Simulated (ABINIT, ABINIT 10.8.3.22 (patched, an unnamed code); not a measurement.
## AlAs (F-43m): changed settings of a GW run in ABINIT

A base run on AlAs (F-43m), then changed inputs.

Calculated with ABINIT 10.8.3.22 (patched build); LDA and many-body steps on it, plane waves.

## 1. The starting structure

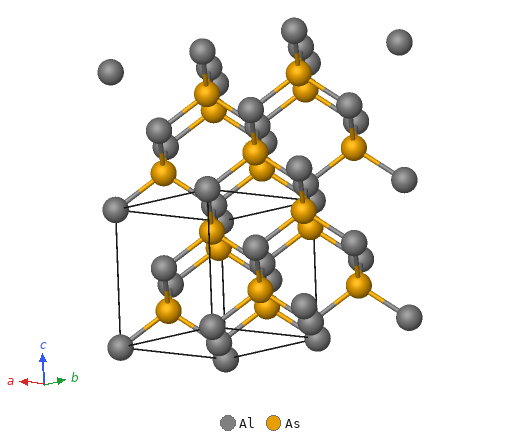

Start, viewed from a free direction; aluminium grey, arsenic orange. 1×2×2 cells are drawn. This picture shows the conventional cell, with its axes. Bonds to atoms that aren't drawn are left out. Some periodic images of atoms are drawn too.

The cell and positions come from the Crystallography Open Database and are kept as given unless a step says otherwise.

## 2. Screening, 4×4×4 mesh, 39 bands, screening to 114.3 eV

This step: ABINIT 10.8.3.22 (patched build); RPA screening on LDA, plane waves, norm-conserving pseudopotentials.

The RPA dielectric matrix is built and inverted for each q.

File run.abi:

```
acell 3*1.0 Angstrom
rprim 
  0.000000000000 2.830400000000 2.830400000000
  2.830400000000 0.000000000000 2.830400000000
  2.830400000000 2.830400000000 -0.000000000000
ntypat 2
znucl 13 33
natom 2
typat 1 2
xred 
  0.000000000000 0.000000000000 0.000000000000
  0.250000000000 0.250000000000 0.250000000000
pp_dirpath "pseudos"
pseudos "Al.upf, As.upf"
ecut 34
ngkpt 4 4 4
nshiftk 1
shiftk 0 0 0
kptopt 1
chksymbreak 0
istwfk *1
occopt 1
irdwfk 1
optdriver 3
nband 39
ecuteps 4.2
inclvkb 2
awtr 1
symchi 1
indata_prefix "in"
outdata_prefix "out"
tmpdata_prefix "tmp"
```

The run is started by

```bash
$ abinit run.abi > log
```

The log of the run:

```text
.Version 10.8.3.22 of ABINIT. v10.8.2 released Aug 2026.

 Symmetries : space group F-4 3 m (#216); Bravais cF (face-center cubic)
[... echo of the input left out ...]
== DATASET  1 ==================================================================
-   mpi_nproc: 1, omp_nthreads: -1 (-1 if OMP is not activated)

--- !DatasetInfo
iteration_state: {dtset: 1, }
dimensions: {natom: 2, nkpt: 8, mband: 39, nsppol: 1, nspinor: 1, nspden: 1, mpw: 2914, }
cutoff_energies: {ecut:  34.0, pawecutdg:  -1.0, }
electrons: {nelect:   1.80000000E+01, charge:   0.00000000E+00, occopt:   1.00000000E+00, tsmear:   1.00000000E-02, }

 SCREENING: Calculation of the susceptibility and dielectric matrices

 Based on a program developped by R.W. Godby, V. Olevano, G. Onida, and L. Reining.
 Incorporated in ABINIT by V. Olevano, G.-M. Rignanese, and M. Torrent.
.Using double precision arithmetic ; gwpc =  8

[... cell and pseudopotentials left out ...]
--------------------------------------------------------------------------------

 ==== K-mesh for the wavefunctions ====
 Number of points in the irreducible wedge :     8
[... list of points left out ...]
 Together with 24 symmetry operations and time-reversal symmetry
 yields    64 points in the full Brillouin Zone.

 ==== Q-mesh for the screening function ====
 Number of points in the irreducible wedge :     8
[... list of points left out ...]
 Together with 24 symmetry operations and time-reversal symmetry
 yields    64 points in the full Brillouin Zone.

 setmesh: FFT mesh size selected  =    27x   27x   27
          total number of points  =        19683

 vcoul_init : cutoff-mode = AUXILIARY_FUNCTION
 q-points for optical limit:   1
     1)      0.000010    0.000020    0.000030

- screening: taking advantage of time-reversal symmetry
- Maximum band index for partially occupied states nbvw = 9
- Remaining bands to be divided among processors   nbcw = 30
- Number of bands treated by each node ~30

 Number of electrons calculated from density =   18.0000; Expected =   18.0000
 average of density, n =  0.058817
 r_s =    1.5952
 omega_plasma =   23.3941 [eV]

 calculating chi0 at frequencies [eV] :
  1    0.000000E+00    0.000000E+00
  2    0.000000E+00    2.339413E+01

--------------------------------------------------------------------------------
  q-point number  1        q = ( 0.000000, 0.000000, 0.000000) [r.l.u.]
--------------------------------------------------------------------------------
[... chi0 elements left out ...]
 For q-point:  0.000010 0.000020 0.000030
  dielectric constant =  15.6257
  dielectric constant without local fields =  17.5351

  Average fulfillment of the sum rule on Im[epsilon] for q-point    1 :     37.81  [%]
[... wings left out ...]
  q-point number  2        q = ( 0.250000, 0.000000, 0.000000) [r.l.u.]
--------------------------------------------------------------------------------
[... chi0 elements left out ...]
  Average fulfillment of the sum rule on Im[epsilon] for q-point    2 :     48.57  [%]

 [... 6 further q-points ...]
```

Wall time 13 s (1 MPI rank of Arm Neoverse V2, shared host); peak memory 0.17 GiB.

This step gave:

```yaml
eps_infinity_with_local_fields_on_this_mesh_along_the_program_s_q_direction: 15.63
the_same_without_local_fields: 17.54
plasma_frequency: 23.39 eV
plane_waves_in_the_screening_matrix: 137
```

Local fields lower ε∞ by 11 %. On a Γ-centred mesh this coarse the value itself is usually too large, while a short band sum pulls it down.

## 3. Base

The self-energy is evaluated for the states that the input lists, and the levels follow from it, in one-shot runs by the linearised quasiparticle equation.

This step: G0W0 on LDA, plane waves, norm-conserving pseudopotentials.

Changes to run.abi since step 2:

```diff
@@ -23,8 +23,17 @@
 irdwfk 1
-optdriver 3
+optdriver 4
 nband 39
+gwcalctyp 0
+ecutsigx 34
+symsigma 1
+nkptgw 2
+kptgw 
+  0.0000000000 0.0000000000 0.0000000000
+  0.5000000000 0.5000000000 0.0000000000
+bdgw 
+  7 13
+  8 11
 ecuteps 4.2
-inclvkb 2
-awtr 1
-symchi 1
+irdscr 1
+ppmodel 1
 indata_prefix "in"
```

The run is started by

```bash
$ abinit run.abi > log
```

The log of the run:

```text
.Version 10.8.3.22 of ABINIT. v10.8.2 released Aug 2026.

 Symmetries : space group F-4 3 m (#216); Bravais cF (face-center cubic)
[... echo of the input left out ...]
== DATASET  1 ==================================================================
-   mpi_nproc: 1, omp_nthreads: -1 (-1 if OMP is not activated)

--- !DatasetInfo
iteration_state: {dtset: 1, }
dimensions: {natom: 2, nkpt: 8, mband: 39, nsppol: 1, nspinor: 1, nspden: 1, mpw: 2914, }
cutoff_energies: {ecut:  34.0, pawecutdg:  -1.0, }
electrons: {nelect:   1.80000000E+01, charge:   0.00000000E+00, occopt:   1.00000000E+00, tsmear:   1.00000000E-02, }

 SIGMA: Calculation of the GW corrections

 Based on a program developped by R.W. Godby, V. Olevano, G. Onida, and L. Reining.
 Incorporated in ABINIT by V. Olevano, G.-M. Rignanese, and M. Torrent.
.Using double precision arithmetic ; gwpc =  8

[... cell and pseudopotentials left out ...]
--------------------------------------------------------------------------------

 ==== K-mesh for the wavefunctions ====
 Number of points in the irreducible wedge :     8
[... list of points left out ...]
 Together with 24 symmetry operations and time-reversal symmetry
 yields    64 points in the full Brillouin Zone.

 ==== Q-mesh for screening function ====
 Number of points in the irreducible wedge :     8
[... list of points left out ...]
 Together with 24 symmetry operations and time-reversal symmetry
 yields    64 points in the full Brillouin Zone.

 vcoul_init : cutoff-mode = AUXILIARY_FUNCTION
 q-points for optical limit:   1
     1)      0.000010    0.000020    0.000030
 setmesh: FFT mesh size selected  =    40x   40x   40
          total number of points  =        64000

 Number of electrons calculated from density =   18.0000; Expected =   18.0000
 average of density, n =  0.058817
 r_s =    1.5952
 omega_plasma =   23.3941 [eV]

 === KS Band Gaps ===
  >>>> For spin  1
   Minimum direct gap =   1.8347 [eV], located at k-point      :   0.0000  0.0000  0.0000
   Fundamental gap    =   1.3509 [eV], Top of valence bands at :   0.0000  0.0000  0.0000
                                       Bottom of conduction at :   0.5000  0.5000  0.0000
 SIGMA fundamental parameters:
 PLASMON POLE MODEL  1
 number of plane-waves for SigmaX                 2891
 number of plane-waves for SigmaC and W            137
 number of plane-waves for wavefunctions          2891
 number of bands                                    39
 number of independent spin polarizations            1
 number of spinorial components                      1
 number of k-points in IBZ                           8
 number of q-points in IBZ                           8
 number of symmetry operations                      24
 number of k-points in BZ                           64
 number of q-points in BZ                           64
 number of frequencies for dSigma/dE                 9
 frequency step for dSigma/dE [eV]                0.25
 number of omega for Sigma on real axis              0
 max omega for Sigma on real axis  [eV]           0.00
 zcut for avoiding poles [eV]                     0.10

 EPSILON^-1 parameters (SCR file):
 dimension of the eps^-1 matrix on file            137
 dimension of the eps^-1 matrix used               137
 number of plane-waves for wavefunctions          2891
 number of bands                                    39
 number of q-points in IBZ                           8
 number of frequencies                               2
 number of real frequencies                          1
 number of imag frequencies                          1

 matrix elements of self-energy operator (all in [eV])

 Perturbative Calculation

--- !SelfEnergy_ee
iteration_state: {dtset: 1, }
kpoint     : [   0.000,    0.000,    0.000, ]
spin       : 1
KS_gap     :    1.835
QP_gap     :    2.882
Delta_QP_KS:    1.048
data: !SigmaeeData |
     Band     E0 <VxcDFT>   SigX SigC(E0)      Z dSigC/dE  Sig(E)    E-E0       E
        7   3.709 -12.770 -15.317   1.955   0.785  -0.274 -13.235  -0.464   3.244
        8   3.709 -12.770 -15.317   1.955   0.785  -0.274 -13.235  -0.464   3.244
        9   3.709 -12.770 -15.317   1.955   0.785  -0.274 -13.235  -0.464   3.244
       10   5.544 -11.842  -7.656  -3.450   0.792  -0.263 -11.259   0.583   6.127
       11   7.973  -9.499  -4.835  -3.984   0.785  -0.274  -8.965   0.534   8.507
       12   7.973  -9.499  -4.835  -3.984   0.785  -0.274  -8.965   0.534   8.507
       13   7.973  -9.499  -4.835  -3.984   0.785  -0.274  -8.965   0.534   8.507

--- !SelfEnergy_ee
iteration_state: {dtset: 1, }
kpoint     : [   0.500,    0.500,    0.000, ]
spin       : 1
KS_gap     :    3.523
QP_gap     :    4.501
Delta_QP_KS:    0.978
data: !SigmaeeData |
     Band     E0 <VxcDFT>   SigX SigC(E0)      Z dSigC/dE  Sig(E)    E-E0       E
        8   1.536 -11.442 -14.619   2.413   0.770  -0.298 -12.031  -0.589   0.947
        9   1.536 -11.442 -14.619   2.413   0.770  -0.298 -12.031  -0.589   0.947
       10   5.060  -8.534  -4.576  -3.472   0.801  -0.248  -8.145   0.389   5.449
       11   5.922  -9.156  -5.076  -3.452   0.798  -0.252  -8.655   0.501   6.423

== END DATASET(S) ==============================================================
================================================================================

 -outvars: echo values of variables after computation  --------
           etotal      0.0000000000E+00
            nband          39
             nkpt           8
          spgroup         216
 [... the other variables as echoed above ...]

 Calculation completed.
```

The job ended after 5.7 s (1 MPI rank; peak memory 0.18 GiB).

Numbers from this step:

| Property | Result |
| --- | --- |
| G0W0 gap on the points computed | 2.205 eV |
| starting gap on the mesh | 1.351 eV |
| k of the valence top | 0, 0, 0 |
| k of the conduction bottom | 0.5, 0.5, 0 |
| Z at the valence top | 0.785 |
| Z at the conduction bottom | 0.801 |
| least direct G0W0 gap on the computed points | 2.883 eV |

The gap on the mesh goes from 1.35 eV to 2.20 eV, a correction of +0.85 eV.

## 4. Screening cutoff above the file's

Changes to run.abi since step 3:

```diff
@@ -35,3 +35,3 @@
   8 11
-ecuteps 4.2
+ecuteps 16.8
 irdscr 1
```

The run is started by

```bash
$ abinit run.abi > log
```

The log of the run:

```text
.Version 10.8.3.22 of ABINIT. v10.8.2 released Aug 2026.

 Symmetries : space group F-4 3 m (#216); Bravais cF (face-center cubic)
[... echo of the input left out ...]
== DATASET  1 ==================================================================
-   mpi_nproc: 1, omp_nthreads: -1 (-1 if OMP is not activated)

--- !DatasetInfo
iteration_state: {dtset: 1, }
dimensions: {natom: 2, nkpt: 8, mband: 39, nsppol: 1, nspinor: 1, nspden: 1, mpw: 2914, }
cutoff_energies: {ecut:  34.0, pawecutdg:  -1.0, }
electrons: {nelect:   1.80000000E+01, charge:   0.00000000E+00, occopt:   1.00000000E+00, tsmear:   1.00000000E-02, }

 SIGMA: Calculation of the GW corrections

 Based on a program developped by R.W. Godby, V. Olevano, G. Onida, and L. Reining.
 Incorporated in ABINIT by V. Olevano, G.-M. Rignanese, and M. Torrent.
.Using double precision arithmetic ; gwpc =  8

[... cell and pseudopotentials left out ...]
--------------------------------------------------------------------------------

 ==== K-mesh for the wavefunctions ====
 Number of points in the irreducible wedge :     8
[... list of points left out ...]
 Together with 24 symmetry operations and time-reversal symmetry
 yields    64 points in the full Brillouin Zone.

 ==== Q-mesh for screening function ====
 Number of points in the irreducible wedge :     8
[... list of points left out ...]
 Together with 24 symmetry operations and time-reversal symmetry
 yields    64 points in the full Brillouin Zone.

 vcoul_init : cutoff-mode = AUXILIARY_FUNCTION
 q-points for optical limit:   1
     1)      0.000010    0.000020    0.000030
 setmesh: FFT mesh size selected  =    40x   40x   40
          total number of points  =        64000

 Number of electrons calculated from density =   18.0000; Expected =   18.0000
[...]
number of omega for Sigma on real axis              0
 max omega for Sigma on real axis  [eV]           0.00
 zcut for avoiding poles [eV]                     0.10

 EPSILON^-1 parameters (SCR file):
 dimension of the eps^-1 matrix on file            137
 dimension of the eps^-1 matrix used               137
 number of plane-waves for wavefunctions          2891
 number of bands                                    39
 number of q-points in IBZ                           8
 number of frequencies                               2
 number of real frequencies                          1
 number of imag frequencies                          1

 matrix elements of self-energy operator (all in [eV])

 Perturbative Calculation

--- !SelfEnergy_ee
iteration_state: {dtset: 1, }
kpoint     : [   0.000,    0.000,    0.000, ]
spin       : 1
KS_gap     :    1.835
QP_gap     :    2.882
Delta_QP_KS:    1.048
data: !SigmaeeData |
     Band     E0 <VxcDFT>   SigX SigC(E0)      Z dSigC/dE  Sig(E)    E-E0       E
        7   3.709 -12.770 -15.317   1.955   0.785  -0.274 -13.235  -0.464   3.244
        8   3.709 -12.770 -15.317   1.955   0.785  -0.274 -13.235  -0.464   3.244
        9   3.709 -12.770 -15.317   1.955   0.785  -0.274 -13.235  -0.464   3.244
[...]
--- !SelfEnergy_ee
iteration_state: {dtset: 1, }
kpoint     : [   0.500,    0.500,    0.000, ]
spin       : 1
KS_gap     :    3.523
QP_gap     :    4.501
Delta_QP_KS:    0.978
data: !SigmaeeData |
     Band     E0 <VxcDFT>   SigX SigC(E0)      Z dSigC/dE  Sig(E)    E-E0       E
[...]
10   5.060  -8.534  -4.576  -3.472   0.801  -0.248  -8.145   0.389   5.449
       11   5.922  -9.156  -5.076  -3.452   0.798  -0.252  -8.655   0.501   6.423

== END DATASET(S) ==============================================================
================================================================================

 -outvars: echo values of variables after computation  --------
           etotal      0.0000000000E+00
            nband          39
             nkpt           8
          spgroup         216
 [... the other variables as echoed above ...]

 Calculation completed.
```

The job ended after 5.7 s (1 MPI rank; peak memory 0.18 GiB).

The run ended normally, though the input holds a fault or crude settings.

The fault put into this input: screening cutoff above the file's. It printed a gap of 2.20 eV, the value of the sound run: the program fell back on what its files hold, so an unchanged gap is no proof of convergence.

## 5. The runs together

Times are wall times on 1 MPI rank of Arm Neoverse V2, shared host, good to a factor of about two. A run's time includes the screening step that it read.

```
 run   mesh  bands  screening cutoff (eV)  DFT gap (eV)  gap on the mesh (eV)  direct (eV)  ε∞ used  time
base  4×4×4     39                  114.3         1.351                 2.205        2.883    15.63  18 s
```

## 6. Summary of results

```yaml
base: 2.205 eV
known_limits: not at the basis limit; exchange with frozen shells missing; no spin-orbit coupling; coarse k mesh
```

**Reading.** Bands and cutoff are finite, so the gap is not at the basis limit. The miss can reach some tenths of an eV and take either sign; the mesh is an error of its own. In the G0W0 run levels were corrected at 2 k points alone, so a gap called «on the mesh» is the least over those, and an edge elsewhere would be missed. The 4×4×4 mesh is coarse for this cell, which bears on the long-range parts of exchange and screening. The norm-conserving file of at least one element keeps a d shell over frozen s and p shells of the same row. Exchange with those shells is missing from the self-energy, an error of 0.3 to 0.9 eV in cases checked, whose sign depends on which edge lies on those atoms. The many-body steps are scalar-relativistic: spin-orbit coupling is not in them.

[Paths, hosts, dates, memory and timing lines, banners, echoed tables and standing remarks are left out of the program output.]

[Logs are printed without paths, hosts, clocks, repeated set-up lines and the standing remarks that a program may print on its own settings, such as how far it seeks lower states.]

[Runs of the session that timed out or met a known fault of the program may be left out.]

[Hosts, paths, dates, database ids (printed as entryN), source tags and the programs' standing remarks are cut or masked in the printed files.]

[G0W0 gaps are taken among the corrected bands and points alone; a level outside them can change the order at an edge.]

[Where the unnamed code stands beside ABINIT at settings called matched, ABINIT's density can come from a denser mesh and the files from another edition; pairs whose starting gaps differed by over 0.03 eV were left out, so agreement reads better than it is.]
